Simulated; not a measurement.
**How LaSb absorbs and reflects light**

What colour and refractive index does LaSb have at this level of theory?

Program: an electronic-structure code. Level of theory: DFT, PBE, plane-wave PAW, default files, scalar-relativistic, independent-particle optical response without local fields. Results are calculated unless marked as measured.

**1. The structure**

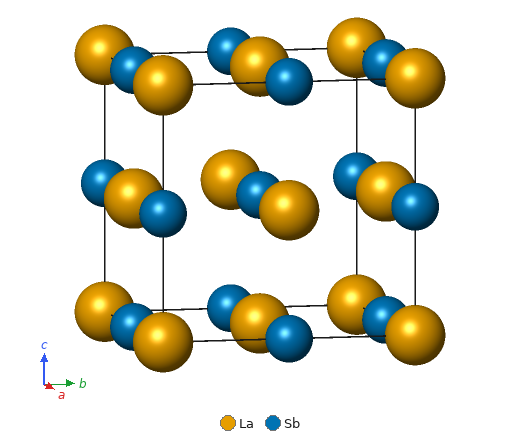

The cell as given, slightly off an axis (lanthanum orange, antimony blue). This picture shows the conventional cell, with its axes. Some periodic images of atoms are drawn too.

**2. Ground state and bands**

First the ground state: is it a metal or has it a gap?

This step: DFT, PBE, plane-wave PAW, default files, scalar-relativistic, ground state.

File input.yaml:

```yaml
crystal:
  lattice:
    - [0.0, 3.245, 3.245]
    - [3.245, 0.0, 3.245]
    - [3.245, 3.245, 0.0]
  atoms:
    - { symbol: La, position: [0.0, 0.0, 0.0] }
    - { symbol: Sb, position: [0.5, 0.5, 0.5] }
kpoints:
  mp_grid: { grid: [6, 6, 6] }
  band_path:
    path:
      - [[0.0, 0.0, 0.0], [0.5, 0.0, 0.5], [0.5, 0.25, 0.75], [0.375, 0.375, 0.75], [0.0, 0.0, 0.0], [0.5, 0.5, 0.5], [0.625, 0.25, 0.625], [0.5, 0.25, 0.75], [0.5, 0.5, 0.5], [0.375, 0.375, 0.75]]
      - [[0.625, 0.25, 0.625], [0.5, 0.0, 0.5]]
    npoints: 7
scf:
  occupations: { method: fermi_dirac, width: 0.05 }
  n_extra_bands: 6
hamiltonian:
  xc: pbe
  pseudopotentials: { kind: paw }
output:
  forces: true
  stress: true
  populations: true
  write_bands: true
  write_density: true
  write_potential: true
  elf: true
  volumetric_format: npy
```

Started as:

```sh
$ dft run input.yaml --threads 2 --pin off --max-ram 5120MiB --backend cpu --events-out ev --progress --plain --runs-dir out
```

Numbers of over 12 decimals in the logs are rounded to 6 here.

The program printed:

```text
La: projections on atomic orbitals take those of the free atom [Kr 4d10] 4f0 5s2 5p6 5d1 6s2, of charge +0.00 (hamiltonian.pseudopotentials.projection_atoms); the dataset's partial waves leave at most 1.9e-5 of an orbital's norm unspanned inside its sphere
scf.n_extra_bands = 6 over 13 filled bands (N_el = 26.0): the run solves 19 bands
Engine: dft, x86_64-unknown-linux-gnu
Pseudopotentials: kind: paw
Pseudopotential: La, paw, valence charge 11, recommended cutoff 420 eV (normal), La.paw
Pseudopotential: Sb, paw, valence charge 15, recommended cutoff 420 eV (normal), Sb.paw
Functional definition: PBE
  parameter kappa = 0.804
  parameter beta = 0.066725
  exchange = pbe_x(kappa = kappa, mu = beta*pi^2/3)
  correlation = pbe_c(beta = beta)
Crystal: 2 atoms, lattice volume = 68.340 Å³
Basis set: ecut = 420 eV, 1363 PW (Γ), exchange–correlation on 64×64×64 points (8 copies of the dense FFT grid, shifted against one another)
Bands: 19, of which v1, the nominal top of the filled ones, is band 13 counted from 1 (12 counted from 0)
Symmetry: 48 space group operations
Space group: Fm-3m (ITA 225), of the structure as read, at distance tolerance 4.1e-5 Å
k-points: 16 of 216
Non-local potential: La, projectors of the file, l = 0: 3, l = 1: 2, l = 2: 2, l = 3: 3
Non-local potential: Sb, projectors of the file, l = 0: 2, l = 1: 2, l = 2: 2, l = 3: 2
PAW form: soft (Blöchl's): semilocal exchange-correlation on the pseudo side does not see the compensation charge
PAW one-centre angular grid: La, 590 points (default); XC on 64 Gauss nodes
PAW one-centre angular grid: Sb, 590 points (default); XC on 64 Gauss nodes
Initial density: superposition of atomic densities (neutral atoms: chi_scale 0, normalization atom), corrected by the library's trained network
Initial wavefunctions: pseudopotential atomic-orbital guess
Functional: x = pbe(κ = 0.804, μ = 0.219515), c = pbe(β = 0.066725)
SCF iter   1: F=—  HF=-12737.124328 eV  |F-HF|=—  |Δ(HF+E_count)|=         —  Δρ=1.35e-3  dr2=2.56e-3  ethr=1.77e-3  ⟨swp⟩=5.8  Hψ=1328  notcnv=0
preconditioner: auto → none  [insulator: Δε(μ)=0.219 eV  Ē_g=10.768 eV  σ=0.050 eV  W_gap=0.78  n_scr=14 (ndim 8)  ℏωp=16.8 eV  f_vac=0.000  D(μ)=0.32/eV (n_scr^D=0)  ε∞_Penn≈3.4]
SCF iter   2: F=—  HF=-12737.122874 eV  |F-HF|=—  |Δ(HF+E_count)|=   1.45e-3  Δρ=9.29e-4  dr2=1.10e-3  ethr=9.86e-6  ⟨swp⟩=2.7  Hψ=772  notcnv=0  defer=11
SCF iter   3: F=—  HF=-12737.122558 eV  |F-HF|=—  |Δ(HF+E_count)|=   3.15e-4  Δρ=3.54e-4  dr2=4.36e-5  ethr=4.23e-6  ⟨swp⟩=2.7  Hψ=544  notcnv=0  defer=11
SCF iter   4: F=—  HF=-12737.122627 eV  |F-HF|=—  |Δ(HF+E_count)|=   6.86e-5  Δρ=1.47e-4  dr2=1.63e-5  ethr=1.68e-7  ⟨swp⟩=2.0  Hψ=494  notcnv=0  defer=11
SCF iter   5: F=—  HF=-12737.122620 eV  |F-HF|=—  |Δ(HF+E_count)|=   7.48e-6  Δρ=3.25e-5  dr2=9.42e-7  ethr=6.28e-8  ⟨swp⟩=2.0  Hψ=483  notcnv=0  defer=11
SCF iter   6: F=—  HF=-12737.122619 eV  |F-HF|=—  |Δ(HF+E_count)|=   1.41e-7  Δρ=1.61e-5  dr2=1.27e-7  ethr=3.62e-9  ⟨swp⟩=2.1  Hψ=484  notcnv=0  defer=11
SCF iter   7: F=-12737.122619 eV  HF=-12737.122619 eV  |F-HF|=2.25e-8  |Δ(HF+E_count)|=   4.18e-8  Δρ=6.01e-6  dr2=2.14e-8  ethr=3.85e-10  ⟨swp⟩=10.3  Hψ=1840  notcnv=0
SCF 1 converged in 7 iterations: F = -12737.122619 eV  dr2 = 2.14e-8
  greatest PAW one-centre occupation: 0.995 electrons in one spin orbital (limit 2), on the Sb atom at site 1 (counted from 0), in its partial waves of l = 2
NSCF: frozen V_eff on 72 k-points
SCF converged after 7 iterations
Free energy (F): -12737.122619 eV
Harris-Foulkes:  -12737.122619 eV  (|F-HF|=2.25e-8)
Internal energy: -12737.119447 eV  (E = F + TS)
E sigma→0 (E₀):  -12737.121033 eV
Entropy (-TS):   -0.003172 eV (-1.586 meV/atom)
Fermi energy:    9.589980 eV
--- Per-component energies (eV) ---
  E_band       = -213.006832
  E_kinetic    = 399.492942
  E_local      = -2064.431562  (includes V_loc(G=0)·N_el)
  E_nonlocal   = 459.036570
  E_hartree    = 899.190225
  E_xc         = -278.009035
  E_vxc        = -244.182435  (∫ρ·V_xc dr)
  E_paw        = -9993.589834  (= ΣΔE_a)
  E_vpaw       = -561.295530  (= ΣTr[D̂ρ^β])
  E_aug_tail   = -0.000002  (compensation charges beyond the density's cutoff)
  E_ewald      = -2158.808750
  E_smearing   = -0.003172  (= −TS)
  E_closure    = -0.000000  (closes the sum)
  Σ components = -12737.122619   (vs F -12737.122619, Δ=0.00e0)
--- Forces (eV/Å), atoms counted from 1 ---
  atom   1  La    -0.00000000     0.00000000     0.00000000
  atom   2  Sb     0.00000000    -0.00000000    -0.00000000
  max |Σ_I F_I| component: 5.65e-29 eV/Å
--- Stress (GPa, compression-positive) ---
        1.558830       0.000000      -0.000000
       -0.000000       1.558830       0.000000
        0.000000      -0.000000       1.558830
  P = ⅓ Tr σ = 1.5588 GPa (15.588 kbar)
--- Band table (eV; the first three rows and the last of 16) ---
  k-point 0: bands = [... 9 lower, 0.7100, 9.8514, 9.8514, 9.8514, 10.9377, 10.9377, 10.9377, 11.5753, ... 2 higher]
  k-point 1: bands = [... 9 lower, 0.9971, 8.6570, 9.1263, 9.1263, 10.9998, 11.2146, 11.2146, 11.7729, ... 2 higher]
  k-point 2: bands = [... 9 lower, 1.6411, 7.1100, 8.3099, 8.3099, 11.2233, 11.5914, 11.5914, 11.8511, ... 2 higher]
  k-point 15: bands = [... 9 lower, 1.4943, 8.1755, 8.2049, 8.4805, 10.7910, 11.6275, 11.7732, 11.8030, ... 2 higher]
--- Löwdin populations: 2 sites ---
  site symbol       q [e]
     0     La     10.7004
     1     Sb     15.2701
  spilling = 0.001133 (of n_electrons = 26.000000)
```

Run time: 4.6 s. Hardware: 2 threads of Intel Xeon 6975P-C (Granite Rapids), shared host; peak memory 0.4 GiB; 4.6 s of CPU time.

The column dr2 measures how far the density is from self-consistency, as an energy; F and HF (Harris–Foulkes) agree once it is small.

This step gave:

- free energy: -12737.1226 eV
- Fermi energy: 9.590 eV
- electrons: 26
- symmetry operations: 48
- pressure: 1.559 GPa
- volume: 68.34 Å³
- gap on the path: 0 eV

There are states at the Fermi level within the smearing, so the occupations stay smeared and the carriers get a Drude term. The cell is left with a pressure of 1.6 GPa, as it stands unrelaxed at this level.

Electronic bands along the path, in eV, zero at the Fermi level; # counts the bands kept:

```tsv
point	#1	#2	#3	#4	#5	#6	#7	#8
Γ	-8.88	0.26	0.26	0.26	1.35	1.35	1.35	1.99
X	-8.31	-1.44	-0.22	-0.22	-0.18	2.15	2.18	2.23
W	-8.02	-1.69	-1.32	-1.32	1.76	1.76	2.20	2.20
K	-8.04	-1.78	-1.42	-0.94	1.09	2.11	2.12	2.21
Γ	-8.88	0.26	0.26	0.26	1.35	1.35	1.35	1.99
L	-7.56	-3.16	-1.58	-1.58	1.87	2.09	2.09	2.27
U	-8.04	-1.78	-1.42	-0.94	1.09	2.11	2.12	2.21
W	-8.02	-1.69	-1.32	-1.32	1.76	1.76	2.20	2.20
L	-7.56	-3.16	-1.58	-1.58	1.87	2.09	2.09	2.27
K	-8.04	-1.78	-1.42	-0.94	1.09	2.11	2.12	2.21
jump to U	-8.04	-1.78	-1.42	-0.94	1.09	2.11	2.12	2.21
X	-8.31	-1.44	-0.22	-0.22	-0.18	2.15	2.18	2.23
```

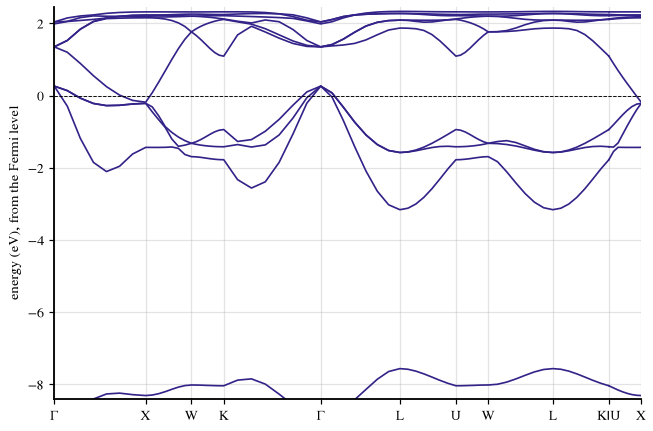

Electronic bands along the path.

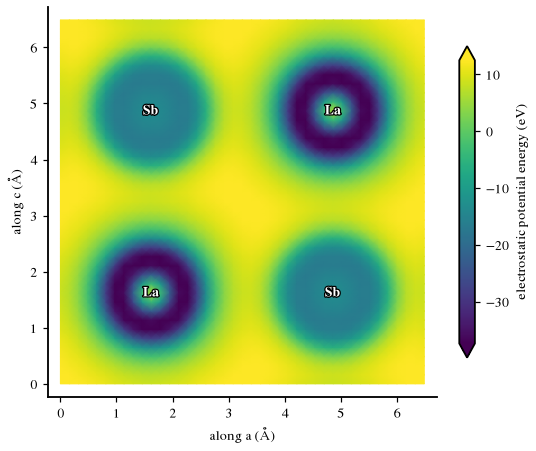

Electrostatic potential energy in the ac plane of the conventional cell at fractional y = 0.000, with atoms of La and Sb within 0.2 Å of it. With pseudopotentials it is smooth inside the atoms' cores, unlike the true potential. The map starts off the cell's origin, so that atoms lie inside it.

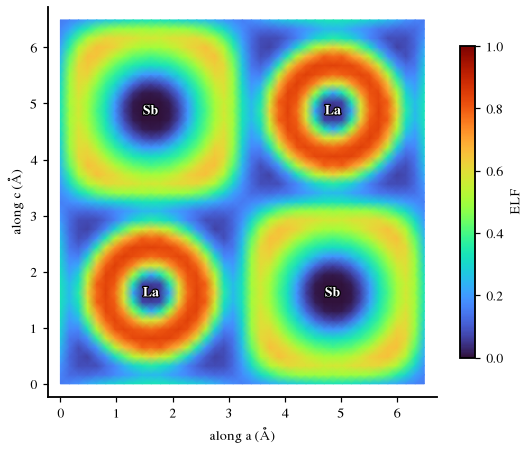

ELF in the ac plane of the conventional cell at fractional y = 0.000, with atoms of La and Sb within 0.2 Å of it. It is the smooth field of the valence electrons, not physical close to the nuclei. The map starts off the cell's origin, so that atoms lie inside it.

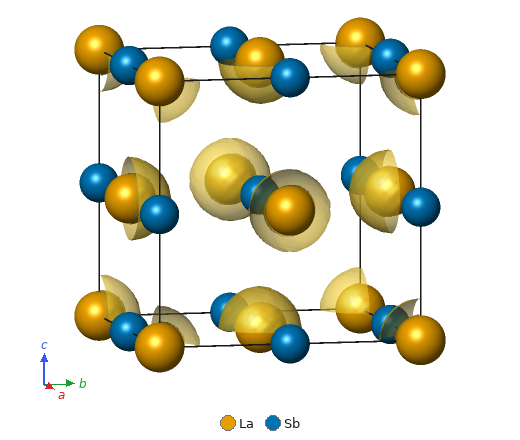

Surface of ELF = 0.76.

**3. Spectrum**

With the density converged, the vertical transitions are summed over the zone.

This step: DFT, PBE, plane-wave PAW, default files, scalar-relativistic, independent-particle optical response without local fields.

input.yaml, the sections that differ from step 2:

```yaml
kpoints:
  mp_grid: { grid: [8, 8, 8] }
scf:
  occupations: { method: fermi_dirac, width: 0.1 }
output:
  optics:
    e_range: [0, 30]
    de: 0.05
    sigma: 0.2
    drude_damping: 0.1
    nscf_kmesh: { grid: [11, 11, 11] }
    bands: auto
# crystal, hamiltonian: as in step 2
```

The program printed:

```text
[...]
Crystal: 2 atoms, lattice volume = 68.340 Å³
Basis set: ecut = 420 eV, 1363 PW (Γ)
Bands: 17, of which v1, the nominal top of the filled ones, is band 13 counted from 1 (12 counted from 0)
[... 1 set-up line as in the run before ...]
[...]
k-points: 29 of 512
[...]
SCF iter   1: F=—  HF=-12737.133303 eV  |F-HF|=—  |Δ(HF+E_count)|=         —  Δρ=1.40e-3  dr2=2.60e-3  ethr=1.77e-3  ⟨swp⟩=4.9  Hψ=2107  notcnv=0
[...]
SCF iter   9: F=-12737.131918 eV  HF=-12737.131918 eV  |F-HF|=7.28e-12  |Δ(HF+E_count)|=  2.40e-10  Δρ=4.72e-8  dr2=1.25e-12  ethr=1.00e-12  ⟨swp⟩=3.0  Hψ=2005  notcnv=0
SCF 1 converged in 9 iterations: F = -12737.131918 eV  dr2 = 1.25e-12
[...]
NSCF: frozen V_eff on 56 k-points
output.optics: what the bands over the 66 summed would add to eps1, eps2 and the energy-loss function is held between a lower and an upper bound (5 Lanczos steps). eps1, eps2 and their loss function (loss_summed_bands) are given on every row as the summed bands alone make them. Along an axis, on a row where the two bounds hold the loss function to about 1 % of the greater of itself and 0.5 % of |1/eps|, its cell (loss_completed) is given, with the completed eps1 and eps2 that it is formed of (a cell that is left empty reads nan in the table and null in the record). The two bounds hold it so along every axis on all 600 rows up to 30.000 eV. [rest of the remark cut]
SCF converged after 9 iterations
Free energy (F): -12737.131918 eV
[...]
Internal energy: -12737.121129 eV  (E = F + TS)
E sigma→0 (E₀):  -12737.126523 eV
Entropy (-TS):   -0.010789 eV (-5.394 meV/atom)
Fermi energy:    9.661851 eV
[...]
--- Band table (eV; the first three rows and the last of 29) ---
  k-point 0: bands = [... 9 lower, 0.7048, 9.8477, 9.8477, 9.8477, 10.9377, 10.9377, 10.9377, 11.5735]
  k-point 1: bands = [... 9 lower, 0.8709, 9.0711, 9.3694, 9.3694, 10.9834, 11.1096, 11.1096, 11.7132]
  k-point 2: bands = [... 9 lower, 1.2988, 7.8231, 8.6638, 8.6638, 11.0739, 11.4353, 11.4353, 11.8311]
  k-point 28: bands = [... 9 lower, 1.5663, 7.8946, 8.2646, 8.2646, 11.3526, 11.3526, 11.7859, 11.7859]
```

Wall time 1.8 min (2 threads); peak memory 1.3 GiB; 3.3 min of CPU time.

Read-outs, printed or worked out from the files:

- main peak of the optical conductivity above 1 eV, first axis: 20.23 eV
- centre of weight of the strongest loss peak in the window: 22.58 eV
- Drude plasma energy, first axis: 1.716 eV
- bands summed: 66
- spectra valid up to: 32.81 eV
- program's estimate of the k-sum error in Im epsilon: 0.03 %
- electrons in the f-sum: 23.92

The Im ε, any direction has structure finer than the step of the table below, so its rows give means over 2 eV, whole bins alone (the curve runs from 0.3 to 30 eV). Peaks (eV: height): 3.2: 13.2, 4.7: 11.5, 20.2: 2.93.

Table of Im ε, any direction by photon energy; means over each step:

```tsv
photon energy (eV)	Im ε, any direction
2	12.0
4	10.8
6	6.67
8	1.58
10	1.39
12	0.871
14	0.283
16	0.248
18	1.05
20	2.12
22	0.556
24	0.354
26	0.271
28	0.152
```

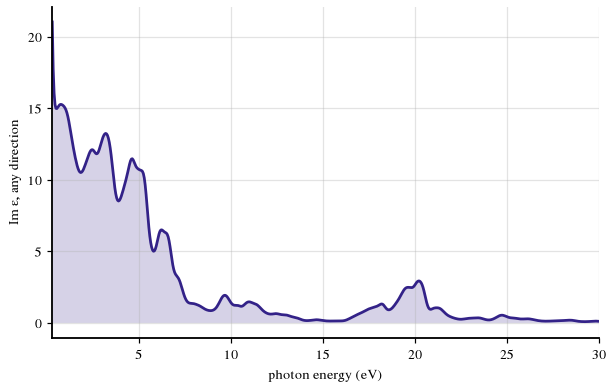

Im ε, any direction, plotted against photon energy.

Re ε, any direction against photon energy:

```tsv
photon energy (eV)	Re ε, any direction
2	9.00
4	2.67
6	-1.46
8	-1.89
10	-0.696
12	-0.387
14	0.265
16	1.12
18	1.46
20	0.696
22	-0.309
24	0.361
26	0.380
28	0.571
30	0.669
```

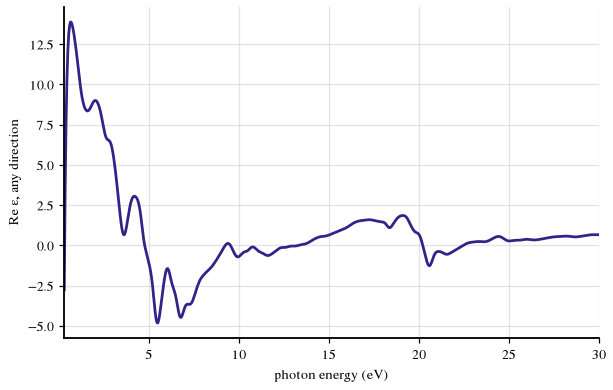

Re ε, any direction against photon energy.

Values under 1 per cm are given as 1. The absorption coefficient, any direction by photon energy:

```tsv
photon energy (eV)	absorption coefficient, any direction (1/cm)
2.00	3.2e5
4.00	7.3e5
6.00	1.2e6
8.00	1.2e6
10.00	1.1e6
12.00	9.2e5
14.00	2.3e5
16.00	1.1e5
18.00	8.5e5
20.00	2.0e6
22.00	1.4e6
24.00	4.1e5
26.00	5.7e5
28.00	3.0e5
30.00	2.1e5
```

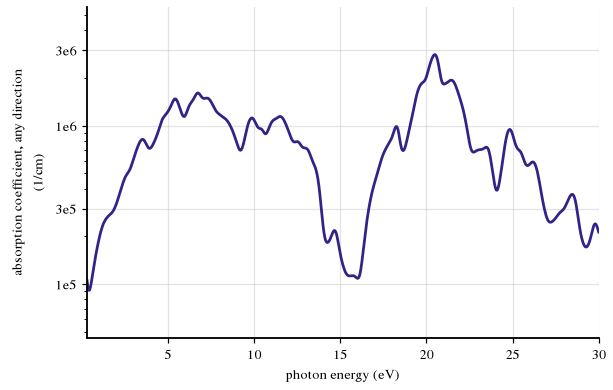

Absorption coefficient, any direction against photon energy.

The loss function −Im 1/ε at q → 0, any direction has structure finer than the step of the table below, so its rows give means over 1 eV, whole bins alone (the curve runs from 0.3 to 30 eV). Peaks (eV: height): 9.1: 0.994, 13.8: 3.06, 22.5: 3.86, 25.1: 1.68.

Table of loss function −Im 1/ε at q → 0, any direction by energy loss; means over each step:

```tsv
energy loss (eV)	loss function −Im 1/ε at q → 0, any direction
1	0.0434
2	0.0564
3	0.0680
4	0.0989
5	0.0896
6	0.141
7	0.125
8	0.245
9	0.706
10	0.610
11	0.708
12	1.12
13	1.90
14	1.81
15	0.397
16	0.130
17	0.223
18	0.358
19	0.288
20	0.347
21	0.703
22	1.92
23	2.41
24	1.37
25	1.42
26	1.37
27	0.716
28	0.484
29	0.357
```

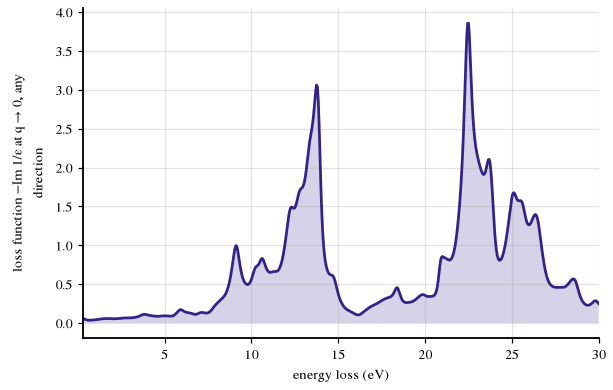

Loss function −Im 1/ε at q → 0, any direction against energy loss.

The reflectivity at normal incidence, any direction has structure finer than the step of the table below, so its rows give means over 1 eV, whole bins alone (the curve runs from 0.3 to 30 eV). Peaks (eV: height): 5.5: 55.2, 7.5: 65.9, 10.0: 31.8, 11.8: 36.2, 20.7: 43.1, 21.9: 41.5.

The reflectivity at normal incidence, any direction by photon energy; means over each step:

```tsv
photon energy (eV)	reflectivity at normal incidence, any direction (%)
1	43.0
2	38.4
3	41.1
4	37.9
5	46.9
6	45.9
7	58.4
8	57.9
9	32.1
10	27.0
11	24.0
12	31.0
13	21.5
14	10.7
15	1.46
16	0.406
17	2.77
18	5.28
19	7.50
20	20.4
21	33.3
22	37.6
23	13.5
24	6.89
25	7.50
26	6.74
27	4.44
28	2.30
29	2.05
```

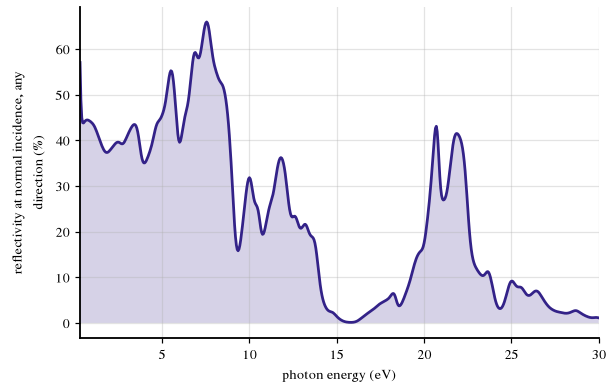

Reflectivity at normal incidence, any direction, plotted against photon energy.

At chosen wavelengths:

```tsv
wavelength (nm)	n	k	R (%)	1/α
1550	4.10	1.860	44.4	66 nm
1064	3.72	1.922	42.7	44 nm
800	3.36	1.718	38.8	37 nm
532	3.37	1.767	39.3	24 nm
405	3.11	2.087	41.5	15 nm
365	2.72	2.326	43.5	12 nm
308	2.44	1.793	35.2	14 nm
```

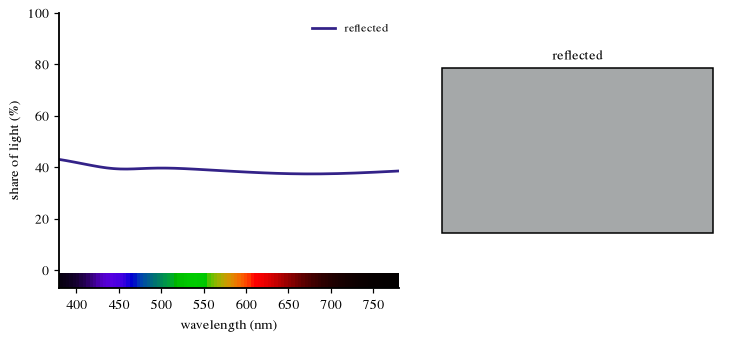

Light reflected across the visible range, with the colour that it makes of daylight (sRGB).

In reflection the computed colour is grey: x = 0.309, y = 0.328, luminous reflectivity 39 %.

**4. Outcome**

```
gap on the path                                                       : 0 eV
main peak of the optical conductivity above 1 eV, first axis          : 20.2 eV
Drude plasma energy, first axis                                       : 1.72 eV
centre of weight of the strongest loss peak in the window, first axis : 22.6 eV
```

In words: At this level (PBE, independent particles) LaSb is a metal with a Drude plasma energy of 1.7 eV; it reflects 39 % at 550 nm. Along x the bare Drude plasma energy is 1.7 eV; Re ε first rises through zero at 0.32 eV, far lower, because interband transitions screen the carriers. Im ε is 20 there, so the loss peak at that energy is weak. The strongest loss structure up to 30 eV has its centre of weight at 22.6 eV; a free-electron gas of the 23.9 electrons in the f-sum would put its plasmon at 22.0 eV. In reflection the computed colour is grey: x = 0.309, y = 0.328, luminous reflectivity 39 %. In the base run ε includes the program's bounded estimate of what the bands above those summed add. The carriers' damping of 0.1 eV is typed, not computed; at 0.8 eV the carriers give 4 % of Im ε along the first axis; the rest comes from the sum over bands, which at low energy also holds close bands and the noise of the mesh. Spin-orbit coupling is left out although heavy atoms are present. The Fermi-Dirac width of 0.1 eV acts as an electron temperature of 1200 K in the carriers' term.

[Logs are printed without paths, hosts, clocks, repeated set-up lines and the standing remarks that a program may print on its own settings, such as how far it seeks lower states.]

[Hosts, paths, dates, database ids (printed as entryN), source tags and the programs' standing remarks are cut or masked in the printed files.]
